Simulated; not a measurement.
# Na interstitial in GaN: how the atoms around it move

A Na interstitial in GaN, a crystal with space group P6₃mc: neutral, in a supercell of 73 atoms whose total spin moment was set to 1 μB. The atoms were relaxed with r²SCAN.

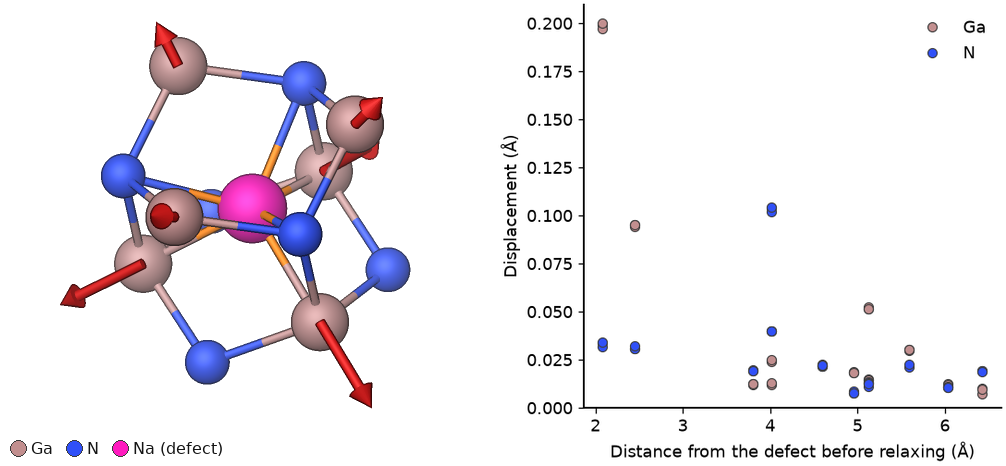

Left: the surroundings of the defect before relaxing, with arrows 8 times as long as the displacements. Right: how far each other atom moves.

The nearest neighbours of the Na atom are three N and three Ga. Their distance from it grows from 2.08 to 2.20 Å on average. They don't all do so alike: afterwards they lie between 2.12 and 2.27 Å away. The largest displacement of another atom is 0.20 Å; beyond 4.8 Å, half the shortest distance between a defect and its periodic image, no atom moves by more than 0.06 Å.

Run time: 6.8 min on 4 threads of Arm Neoverse V2, shared host (relaxation of atoms, r2SCAN, spin-polarised, NaGa36N36, 73 atoms, k-mesh 1×1×1, cutoff 500 eV).
